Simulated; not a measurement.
**V_O in Al2O3 (R-3c), charge +1**

Wanted: the geometry of V_O at charge +1 in Al2O3 (R-3c), and the states that it brings. We take a cell of 80 host atoms with 1 O taken out.

Main program and level: unnamed code; plane-wave PAW DFT, PBEsol; relaxation and single points of a defect supercell at fixed charge in a uniform background.

## 1. The starting structure

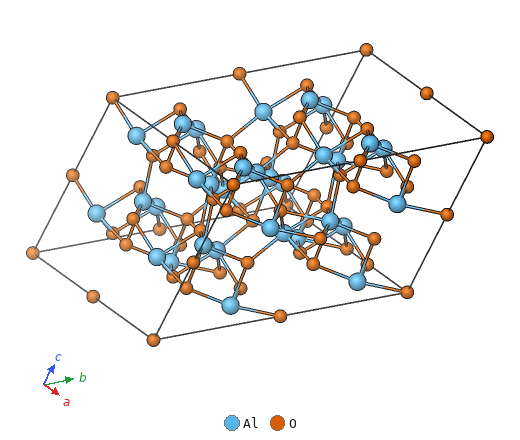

The starting structure, seen slightly off an axis (aluminium blue, oxygen orange). Bonds to atoms that aren't drawn are left out. Some periodic images of atoms are drawn too.

The cell holds 79 atoms: 32 Al and 47 O. Its edges and angles: a = 10.280 Å, b = 10.280 Å, c = 10.280 Å, α = 55.3°, β = 55.3°, γ = 55.3°. It derives from Al2O3 (space group R-3c). Nearest the centre at fractional (0.625, 0.278, 0.472): Al41 at 1.86 Å, Al2 at 1.86 Å, Al53 at 1.97 Å, Al52 at 1.97 Å, O16 at 2.53 Å, O79 at 2.53 Å, O57 at 2.62 Å, O18 at 2.62 Å. The cell carries charge +1.

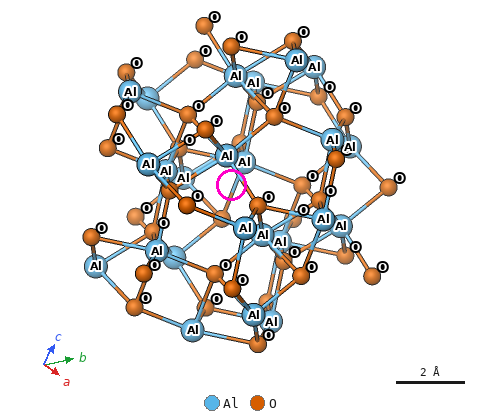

The atoms within 5 Å of the centre. A ring marks the centre wherever it is empty.

Coordinates:

```xyz
79
Lattice="4.7739 2.7562 8.6765 -4.7739 2.7562 8.6765 0.0000 -5.5124 8.6765" Properties=species:S:1:pos:R:3 pbc="T T T"
Al    0.0000    0.0000    8.4326
Al    0.0000    0.0000   11.0896
Al    0.0000    0.0000    1.9252
Al    0.0000    0.0000    4.5822
O     0.9268   -1.3781    5.4228
O     1.6569    0.1136    7.5920
O    -1.6569   -0.1136    5.4228
O     0.7301    1.4917    5.4228
O    -0.7301   -1.4917    7.5920
O    -0.9268    1.3781    7.5920
Al    0.0000   -2.7562   12.7708
Al    0.0000   -2.7562   15.4279
Al    0.0000   -2.7562    6.2634
Al    0.0000   -2.7562    8.9205
O     0.9268   -4.1343    9.7611
O     1.6569   -2.6426   11.9302
O    -1.6569   -2.8698    9.7611
O     0.7301   -1.2645    9.7611
O    -0.7301   -4.2479   11.9302
O    -0.9268   -1.3781   11.9302
Al   -2.3869    1.3781   12.7708
Al   -2.3869    1.3781   15.4279
Al   -2.3869    1.3781    6.2634
Al   -2.3869    1.3781    8.9205
O    -1.4601    0.0000    9.7611
O    -0.7301    1.4917   11.9302
O    -4.0438    1.2645    9.7611
O    -1.6569    2.8698    9.7611
O    -3.1170   -0.1136   11.9302
O    -3.3137    2.7562   11.9302
Al   -2.3869   -1.3781   17.1091
Al   -2.3869   -1.3781   19.7662
Al   -2.3869   -1.3781   10.6017
Al   -2.3869   -1.3781   13.2588
O    -1.4601   -2.7562   14.0994
O    -0.7301   -1.2645   16.2685
O    -4.0438   -1.4917   14.0994
O    -1.6569    0.1136   14.0994
O    -3.1170   -2.8698   16.2685
O    -3.3137    0.0000   16.2685
Al    2.3869    1.3781   12.7708
Al    2.3869    1.3781   15.4279
Al    2.3869    1.3781    6.2634
Al    2.3869    1.3781    8.9205
O     3.3137    0.0000    9.7611
O     4.0438    1.4917   11.9302
O     0.7301    1.2645    9.7611
O     3.1170    2.8698    9.7611
O     1.4601    2.7562   11.9302
Al    2.3869   -1.3781   17.1091
Al    2.3869   -1.3781   19.7662
Al    2.3869   -1.3781   10.6017
Al    2.3869   -1.3781   13.2588
O     3.3137   -2.7562   14.0994
O     4.0438   -1.2645   16.2685
O     0.7301   -1.4917   14.0994
O     3.1170    0.1136   14.0994
O     1.6569   -2.8698   16.2685
O     1.4601    0.0000   16.2685
Al    0.0000    2.7562   17.1091
Al    0.0000    2.7562   19.7662
Al    0.0000    2.7562   10.6017
Al    0.0000    2.7562   13.2588
O     0.9268    1.3781   14.0994
O     1.6569    2.8698   16.2685
O    -1.6569    2.6426   14.0994
O     0.7301    4.2479   14.0994
O    -0.7301    1.2645   16.2685
O    -0.9268    4.1343   16.2685
Al    0.0000    0.0000   21.4474
Al    0.0000    0.0000   24.1045
Al    0.0000    0.0000   14.9400
Al    0.0000    0.0000   17.5970
O     0.9268   -1.3781   18.4376
O     1.6569    0.1136   20.6068
O    -1.6569   -0.1136   18.4376
O     0.7301    1.4917   18.4376
O    -0.7301   -1.4917   20.6068
O    -0.9268    1.3781   20.6068
```

Known beforehand: the electronic dielectric constant, (3.30, 3.30, 3.26), and the static one, (9.72, 9.72, 11.81), computed on the host (DFPT, PBEsol).

The cell's shortest repeat is 9.5 Å.

The run is spin-polarised, with the moment locked to 1 μB.

## 2. Relaxing the atoms, PBEsol

Each atom starts 0.05 Å or so off its site in a random direction: a symmetric start keeps its symmetry, and would miss off-centre moves and Jahn–Teller distortions. Forces are taken at one point at (¼, ¼, ¼). The cell holds 1 electron fewer than the neutral one, with a uniform background that keeps it neutral on the whole. The electron count is odd, so at least one spin is unpaired; this run locks the moment at 1 μB.

Contents of qp1_M1.relax/input.yaml:

```yaml
crystal:
  lattice:
    - [2.38693371, 1.37809682, 4.33826903]
    - [-2.38693371, 1.37809682, 4.33826903]
    - [0.0, -2.75619364, 4.33826903]
  atoms:
    - { symbol: Al, position: [0.64792089, 0.64792089, 0.64792089] }
    - { symbol: Al, position: [0.85207911, 0.85207911, 0.85207911] }
    - { symbol: Al, position: [0.14792089, 0.14792089, 0.14792089] }
    - { symbol: Al, position: [0.35207911, 0.35207911, 0.35207911] }
    - { symbol: O, position: [0.44414023, 0.05585977, 0.75] }
    - { symbol: O, position: [0.94414023, 0.25, 0.55585977] }
    - { symbol: O, position: [0.05585977, 0.75, 0.44414023] }
    - { symbol: O, position: [0.75, 0.44414023, 0.05585977] }
    - { symbol: O, position: [0.25, 0.55585977, 0.94414023] }
    - { symbol: O, position: [0.55585977, 0.94414023, 0.25] }
  supercell: [2, 2, 2]
  defects: [{ vacancy: 48 }]
total_charge: 1
basis:
  ecutwfc: 420
  xc_grid: 2
hamiltonian:
  xc: pbesol
kpoints:
  mp_grid: { grid: [1, 1, 1], shift: [0.25, 0.25, 0.25] }
magnetization:
  spin_polarized: true
  initial_magnetization: 1
  spin_locking: { lock_magnetization: hard }
scf:
  occupations: { method: fixed }
  max_iter: 80
output:
  forces: true
  charged_corrections: { epsilon: [3.3, 3.3, 3.26], static_epsilon: [9.72, 9.72, 11.81] }
relax:
  f_tol: 0.02
  max_steps: 80
  random_displacement: { amplitude: 0.05, seed: 6127 }
checkpoint:
  write: "../qp1_M1.relax.run"
  compress: false
  write_wavefunctions: true
  write_every: 100000
```

Command:

```sh
$ dft run input.yaml --threads 8 --pin off --max-ram 22609MiB --backend cpu --events-out ev --progress --plain --runs-dir out
```

Numbers of over 12 decimals in the logs are rounded to 6 here.

What it wrote:

```text
[... repeated set-up lines and file paths are left out, and long positions are rounded to six places ...]
Engine: dft, aarch64-unknown-linux-gnu
Pseudopotentials: kind: paw
Pseudopotential: Al, paw, valence charge 3, recommended cutoff 420 eV (normal), Al.paw
Pseudopotential: O, paw, valence charge 6, recommended cutoff 420 eV (normal), O.paw
Functional definition: PBEsol
  exchange = pbesol_x
  correlation = pbesol_c
Crystal: 79 atoms, lattice volume = 684.980 Å³
Basis set: ecut = 420 eV, 13367 PW (Γ), exchange–correlation on 144×144×144 points (8 copies of the dense FFT grid, shifted against one another)
Bands: 268, of which v1, the nominal top of the filled ones, is band 189 counted from 1 (188 counted from 0)
Symmetry: 1 space group operations
k-points: 1
Non-local potential: Al, projectors of the file, l = 0: 2, l = 1: 2, l = 2: 1
Non-local potential: O, projectors of the file, l = 0: 2, l = 1: 2, l = 2: 1
PAW form: soft (Blöchl's): semilocal exchange-correlation on the pseudo side does not see the compensation charge
PAW frozen core: Al, regenerated for the run's functional, and the local potential with it (the file was generated under x = pbe(κ = 0.804, μ = 0.219515), c = pbe(β = 0.066725))
PAW frozen core: O, regenerated for the run's functional, and the local potential with it (the file was generated under x = pbe(κ = 0.804, μ = 0.219515), c = pbe(β = 0.066725))
PAW one-centre angular grid: Al, 110 points (default); XC on 64 Gauss nodes
PAW one-centre angular grid: O, 110 points (default); XC on 64 Gauss nodes
Initial density: superposition of atomic densities (chi_scale 0.1, normalization cell, long waves kept (reshape's long-wave potential 0.18 eV rms))
Starting moments: Σ|m| = 1 μB on 79 of 79 sites
Initial wavefunctions: pseudopotential atomic-orbital guess
Functional: x = pbesol(κ = 0.804, μ = 0.123457), c = pbesol(β = 0.046)
SCF iter   1: F=—  HF=-43302.215415 eV  |F-HF|=—  |Δ(HF+E_count)|=         —  Δρ=6.06e-2 (↑5.95e-2 ↓6.06e-2)  dr2=9.68e1  dr2_m=8.84e-2  M=1.000 μB ∫|m|=1.016 μB  β_m=0.30  ethr=3.10e-3  ⟨swp⟩=5.0  Hψ=1612  notcnv=0  defer=154
preconditioner: auto → Resta (q_TF=auto, 2.470 Å⁻¹)  ε∞=3.3  [insulator: Δε(μ)=3.441 eV  Ē_g=18.193 eV  n_scr=174 (ndim 8)  ℏωp=27.5 eV  f_vac=0.000  ε∞_Penn≈3.3]
spin=Collinear: Resta preconditioning applied to the charge; magnetization (m = ρ↑ − ρ↓) channel mixes plain (no charge-response kernel on spin).
SCF iter   2: F=—  HF=-43279.819853 eV  |F-HF|=—  |Δ(HF+E_count)|=    2.24e1  Δρ=2.92e-2 (↑2.85e-2 ↓2.92e-2)  dr2=2.31e1  dr2_m=4.48e-2  M=1.000 μB ∫|m|=1.014 μB  β_m=0.43  ethr=3.10e-3  ⟨swp⟩=2.0  Hψ=916  notcnv=0  defer=152
SCF iter   3: F=—  HF=-43273.701072 eV  |F-HF|=—  |Δ(HF+E_count)|=    6.12e0  Δρ=1.31e-2 (↑1.29e-2 ↓1.31e-2)  dr2=2.25e0  dr2_m=7.95e-3  M=1.000 μB ∫|m|=1.037 μB  β_m=0.70  ethr=3.10e-3  ⟨swp⟩=2.0  Hψ=801  notcnv=0  defer=151
SCF iter   4: F=—  HF=-43273.299575 eV  |F-HF|=—  |Δ(HF+E_count)|=   4.01e-1  Δρ=1.04e-3 (↑1.04e-3 ↓1.02e-3)  dr2=2.14e-2  dr2_m=6.73e-5  M=1.000 μB ∫|m|=1.039 μB  β_m=0.73  ethr=5.96e-4  ⟨swp⟩=2.0  Hψ=557  notcnv=0  defer=155
SCF iter   5: F=—  HF=-43273.302500 eV  |F-HF|=—  |Δ(HF+E_count)|=   2.92e-3  Δρ=5.03e-4 (↑4.99e-4 ↓5.03e-4)  dr2=4.74e-3  dr2_m=1.09e-5  M=1.000 μB ∫|m|=1.034 μB  β_m=0.70  ethr=5.68e-6  ⟨swp⟩=2.5  Hψ=765  notcnv=0  defer=155
SCF iter   6: F=—  HF=-43273.303234 eV  |F-HF|=—  |Δ(HF+E_count)|=   7.33e-4  Δρ=2.01e-4 (↑2.01e-4 ↓1.97e-4)  dr2=7.86e-4  dr2_m=2.99e-6  M=1.000 μB ∫|m|=1.033 μB  β_m=0.76  ethr=1.26e-6  ⟨swp⟩=2.0  Hψ=818  notcnv=0  defer=155
SCF iter   7: F=—  HF=-43273.303487 eV  |F-HF|=—  |Δ(HF+E_count)|=   2.54e-4  Δρ=5.97e-5 (↑5.97e-5 ↓5.84e-5)  dr2=8.08e-5  dr2_m=2.19e-7  M=1.000 μB ∫|m|=1.032 μB  β_m=0.82  ethr=2.08e-7  ⟨swp⟩=2.0  Hψ=658  notcnv=0  defer=155
SCF iter   8: F=—  HF=-43273.303532 eV  |F-HF|=—  |Δ(HF+E_count)|=   4.51e-5  Δρ=3.82e-5 (↑3.64e-5 ↓3.82e-5)  dr2=2.91e-5  dr2_m=2.19e-8  M=1.000 μB ∫|m|=1.032 μB  β_m=0.68  ethr=2.65e-9  ⟨swp⟩=4.0  Hψ=1518  notcnv=0
SCF iter   9: F=-43273.303529 eV  HF=-43273.303528 eV  |F-HF|=1.72e-7  |Δ(HF+E_count)|=   4.04e-6  Δρ=5.00e-6 (↑5.00e-6 ↓4.73e-6)  dr2=4.11e-7  dr2_m=3.18e-9  M=1.000 μB ∫|m|=1.032 μB  ethr=2.65e-9  ⟨swp⟩=2.0  Hψ=1672  notcnv=0
SCF 1 converged in 9 iterations: F = -43273.303529 eV  dr2 = 4.11e-7
  greatest PAW one-centre occupation: 0.860 electrons in one spin orbital (limit 2), on the O atom at site 78 (counted from 0), in its partial waves of l = 0
relax step   1: F+E_penalty+E_count = -43273.30352853 eV  Δ(F+E_penalty+E_count) = +0.000e0 eV  max|allowed force component| = 2.655e0 eV/Å  Δτ_max = 0.0000 Å  (9 SCF iters, dr2 threshold 1.00e-5 eV, accepted)
[... the SCF cycles and remarks between the steps are left out from here to the last step ...]
relax step   2: F+E_penalty+E_count = -43274.95782098 eV  Δ(F+E_penalty+E_count) = -1.654e0 eV  max|allowed force component| = 1.157e0 eV/Å  Δτ_max = 0.0870 Å  (5 SCF iters, dr2 threshold 1.00e-4 eV, accepted)
relax step   3: F+E_penalty+E_count = -43275.75038800 eV  Δ(F+E_penalty+E_count) = -7.926e-1 eV  max|allowed force component| = 4.582e-2 eV/Å  Δτ_max = 0.0721 Å  (5 SCF iters, dr2 threshold 8.37e-5 eV, accepted)
relax step   4: F+E_penalty+E_count = -43275.75040862 eV  Δ(F+E_penalty+E_count) = -2.062e-5 eV  max|allowed force component| = 4.601e-2 eV/Å  Δτ_max = 0.0000 Å  (5 SCF iters, accepted)
SCF iter   1: F=—  HF=-43275.751894 eV  |F-HF|=—  |Δ(HF+E_count)|=         —  Δρ=1.82e-4 (↑1.79e-4 ↓1.82e-4)  dr2=9.54e-4  dr2_m=2.64e-6  M=1.000 μB ∫|m|=1.028 μB  β_m=0.30  ethr=3.19e-6  ⟨swp⟩=4.0  Hψ=1045  notcnv=0  defer=155
SCF iter   2: F=—  HF=-43275.751727 eV  |F-HF|=—  |Δ(HF+E_count)|=   1.67e-4  Δρ=1.27e-4 (↑1.26e-4 ↓1.27e-4)  dr2=4.64e-4  dr2_m=1.57e-6  M=1.000 μB ∫|m|=1.028 μB  β_m=0.63  ethr=2.53e-7  ⟨swp⟩=1.0  Hψ=552  notcnv=0  defer=155
SCF iter   3: F=—  HF=-43275.751573 eV  |F-HF|=—  |Δ(HF+E_count)|=   1.54e-4  Δρ=2.71e-5 (↑2.68e-5 ↓2.71e-5)  dr2=1.29e-5  dr2_m=5.48e-8  M=1.000 μB ∫|m|=1.028 μB  β_m=0.61  ethr=1.23e-7  ⟨swp⟩=2.0  Hψ=670  notcnv=0  defer=149
SCF iter   4: F=—  HF=-43275.752067 eV  |F-HF|=—  |Δ(HF+E_count)|=   4.94e-4  Δρ=9.82e-6 (↑9.82e-6 ↓9.60e-6)  dr2=1.75e-6  dr2_m=1.13e-8  M=1.000 μB ∫|m|=1.028 μB  β_m=0.77  ethr=3.43e-9  ⟨swp⟩=2.0  Hψ=718  notcnv=0  defer=149
SCF iter   5: F=—  HF=-43275.752067 eV  |F-HF|=—  |Δ(HF+E_count)|=   1.42e-7  Δρ=2.46e-6 (↑2.44e-6 ↓2.46e-6)  dr2=1.25e-7  dr2_m=3.78e-10  M=1.000 μB ∫|m|=1.028 μB  β_m=0.73  ethr=4.65e-10  ⟨swp⟩=2.0  Hψ=646  notcnv=0  defer=149
SCF iter   6: F=-43275.752067 eV  HF=-43275.752067 eV  |F-HF|=7.57e-9  |Δ(HF+E_count)|=   1.62e-8  Δρ=1.02e-6 (↑9.73e-7 ↓1.02e-6)  dr2=1.75e-8  dr2_m=1.63e-10  M=1.000 μB ∫|m|=1.028 μB  ethr=2.65e-11  ⟨swp⟩=3.0  Hψ=1251  notcnv=0
SCF 5 converged in 6 iterations: F = -43275.752067 eV  dr2 = 1.75e-8
relax step   5: F+E_penalty+E_count = -43275.75206670 eV  Δ(F+E_penalty+E_count) = -1.658e-3 eV  max|allowed force component| = 6.170e-3 eV/Å  Δτ_max = 0.0050 Å  (6 SCF iters, accepted)
NSCF: frozen V_eff on 1 k-points
the band table was solved once a step of the walk had ended and its energy, with any forces and stress, was formed, with the checks that follow a solve (2810 applications of the Hamiltonian). They found nothing against the state; [...]
SCF converged after 6 iterations
Stability checked in part: among states of this total moment the steps that led to this state did not find it unstable. No probe was made; neither looks for a lower state of another moment (fixed_total_moment; see scf.lower_state_search)
Magnetization: 1.0000 μB (189.0000 up, 188.0000 down)
Absolute magnetization: 1.0319 μB (∫|ρ↑−ρ↓|, with the PAW one-centre terms)
Spin contamination: 0.0020 ħ² per cell (⟨S²⟩ above its minimum at these occupations)
Per-site moments (μB) at R_I (Å): [(0.000187409, 0.761812), (0.018833, 0.760105), (0.000188226, 0.765747), [... 76 left out ...]
Free energy (F): -43275.752067 eV
Harris-Foulkes:  -43275.752067 eV  (|F-HF|=7.57e-9)
Internal energy: -43275.752067 eV  (E = F + TS)
E sigma→0 (E₀):  -43275.752067 eV
Fermi energy:    9.839225 (↑ 9.839225, ↓ 7.358279) eV
--- Per-component energies (eV) ---
  E_band       = 417.339807
  E_kinetic    = 9229.226251
  E_local      = -15933.714464  (includes V_loc(G=0)·N_el)
  E_nonlocal   = 2561.330691
  E_hartree    = 5909.004498
  E_xc         = -4761.432855
  E_vxc        = -5431.180367  (∫ρ·V_xc dr)
  E_paw        = -21739.834863  (= ΣΔE_a)
  E_vpaw       = -1826.447569  (= ΣTr[D̂ρ^β])
  E_aug_tail   = 0.118523  (compensation charges beyond the density's cutoff)
  E_ewald      = -18542.720828
  E_core_change = 2.270981  (= ΣΔE_core)
  E_smearing   = -0.000000  (= −TS)
  E_closure    = 0.000000  (closes the sum)
  E_deformation_potential = 18.436191  (in the stress; not in F)
  Σ components = -43275.752067   (vs F -43275.752067, Δ=0.00e0)
--- Forces (eV/Å), atoms counted from 1 ---
  atom   1  Al    -0.00127357     0.00017188    -0.00266589
  atom   2  Al     0.00278148     0.00005238     0.00191480
  [... 13 atoms left out ...]
  atom  16  O      0.00253589     0.00296471     0.00099716
  [... 1 atom left out ...]
  atom  18  O      0.00047842     0.00147704     0.00046317
  [... 22 atoms left out ...]
  atom  41  Al     0.00078790     0.00144859     0.00054459
  [... 5 atoms left out ...]
  atom  47  O      0.00066114     0.00233723     0.00045167
  [... 4 atoms left out ...]
  atom  52  Al     0.00101934    -0.00293825    -0.00395075
  atom  53  Al    -0.00105295    -0.00616974     0.00432480
  [... 3 atoms left out ...]
  atom  57  O     -0.00412504     0.00017830    -0.00539685
  [... 6 atoms left out ...]
  atom  64  O      0.00006803     0.00058891    -0.00121094
  [... 14 atoms left out ...]
  atom  79  O     -0.00444457     0.00215650    -0.00037461
  max |Σ_I F_I| component: 2.96e-5 eV/Å
--- Charged-cell corrections in eV (Makov–Payne, q = +1.000 e, ε = [9.720, 9.720, 11.810]) ---
  F (periodic)     = -43275.752067  (uncorrected; the corrections below are reported, never added to it)
  E_corr1          = +0.227441  (monopole, q²α_M/2ε̄L, of the cell on which ε is isotropic)
  F Makov-Payne    = -43275.524626  (F + E_corr1; no measured alignment; for a localised charge, not one spread in a band: unchecked)
  no potential alignment in this run, which stands beside a crystal: run the host's input off dft write-host-input, and read the two finished runs by dft place-levels (neither reads a slab, a wire or a sheet, whose cell leaves a vacuum)
--- Band table (eV) ---
  k-point 0 ↑: bands = ["-11.6011", "-11.0914", "-10.6927", "-10.6434", [... 260 left out ...] "20.2515", "20.3454", "20.4535", "20.4868"]
  k-point 0 ↓: bands = ["-11.5934", "-11.0832", "-10.6837", "-10.6302", [... 260 left out ...] "20.2763", "20.3779", "20.4710", "20.5059"]
--- Relaxed structure (5 steps of the walk, 5 accepted, 0 SCFs on fresh bases) ---
  F+E_penalty+E_count = -43275.75206670 eV   max|allowed force component| = 6.170e-3 eV/Å
  atoms:
    - { symbol: Al, position: [0.322364, 0.323195, 0.322872] }
    - { symbol: Al, position: [0.414013, 0.434019, 0.422670] }
    [... 13 atoms left out ...]
    - { symbol: O, position: [0.475293, 0.128296, 0.770474] }
    [... 1 atom left out ...]
    - { symbol: O, position: [0.376837, 0.222953, 0.527648] }
    [... 22 atoms left out ...]
    - { symbol: Al, position: [0.834658, 0.327872, 0.316582] }
    [... 5 atoms left out ...]
    - { symbol: O, position: [0.527354, 0.375428, 0.224708] }
    [... 4 atoms left out ...]
    - { symbol: Al, position: [0.569667, 0.064145, 0.580260] }
    - { symbol: Al, position: [0.679110, 0.170298, 0.686382] }
    [... 3 atoms left out ...]
    - { symbol: O, position: [0.871949, 0.222900, 0.527627] }
    [... 6 atoms left out ...]
    - { symbol: O, position: [0.721367, 0.525854, 0.375139] }
    [... 14 atoms left out ...]
    - { symbol: O, position: [0.773466, 0.980047, 0.622281] }
```

It took 57 s on 8 threads of Arm Neoverse V2, shared host; peak memory 2.3 GiB.

Relaxation path:

| step | energy less that of the first step (eV) | largest force component (eV/Å) |
| --- | --- | --- |
| 1 | 0.0000 | 2.6546 |
| 2 | -1.6543 | 1.1572 |
| 3 | -2.4469 | 0.0458 |
| 4 | -2.4469 | 0.0460 |
| 5 | -2.4485 | 0.0062 |

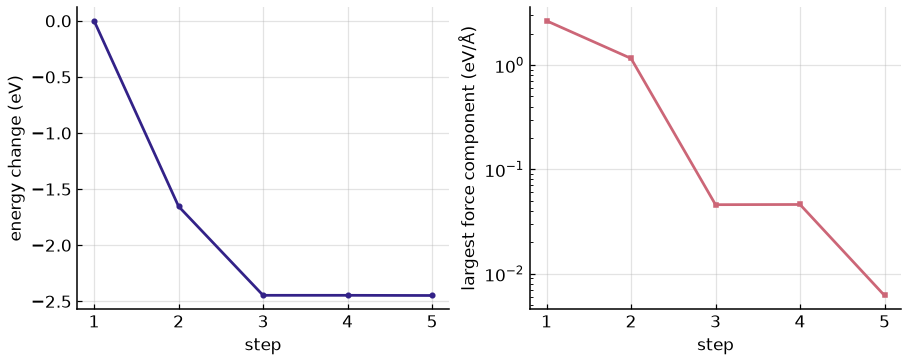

Energy and largest force along the relaxation.

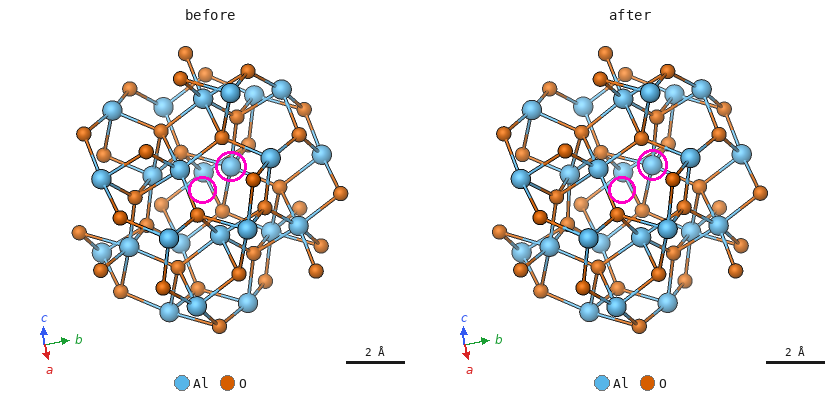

Before and after: the atoms that start within 5 Å of the centre. Al2, which moves most, is ringed if it is among them. A ring with no atom in it marks the empty centre.

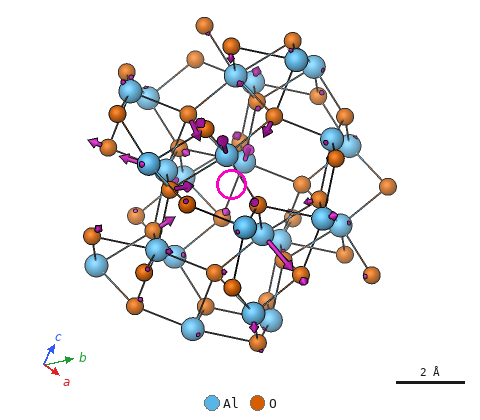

Displacements in the relaxation from the typed sites near the centre, exaggerated, the mean shift taken out; the longest in the cell stands for 0.11 Å. A ring marks the centre wherever it is empty.

The atoms that moved most (Å, from the sites as typed, ahead of the random displacement, the mean shift of all atoms taken out):

| atom | dx | dy | dz | length |
| --- | --- | --- | --- | --- |
| Al2 | -0.091 | 0.010 | -0.064 | 0.112 |
| Al41 | 0.037 | 0.084 | 0.063 | 0.111 |
| Al52 | 0.031 | -0.071 | -0.067 | 0.102 |
| Al53 | 0.046 | -0.062 | 0.067 | 0.102 |
| O16 | 0.004 | 0.062 | -0.008 | 0.062 |
| O79 | -0.055 | 0.027 | 0.008 | 0.062 |
| O45 | -0.034 | -0.002 | 0.036 | 0.050 |
| O56 | 0.019 | 0.028 | -0.036 | 0.049 |

The largest force component ends at 0.0062 eV/Å, within the tolerance of 0.02 eV/Å. The energy fell by 2.45 eV, counted from the randomly displaced start.

The atoms nearest to the centre after the run:

| atom | distance (Å) |
| --- | --- |
| Al41 | 1.967 |
| Al2 | 1.976 |
| Al53 | 2.076 |
| Al52 | 2.077 |
| O79 | 2.465 |
| O16 | 2.470 |
| O57 | 2.596 |
| O18 | 2.602 |

[end of part 1 of 2]

[Logs are printed without paths, hosts, clocks, repeated set-up lines and the standing remarks that a program may print on its own settings, such as how far it seeks lower states.]

[Hosts, paths, dates, database ids (printed as entryN), source tags and the programs' standing remarks are cut or masked in the printed files.]

[A defect's name tells the site on which it was built; relaxed atoms can leave that site.]

[For some hosts the program warned that the k-mesh of the response run may be too coarse for force constants and the static dielectric constant; such warnings are not shown here.]
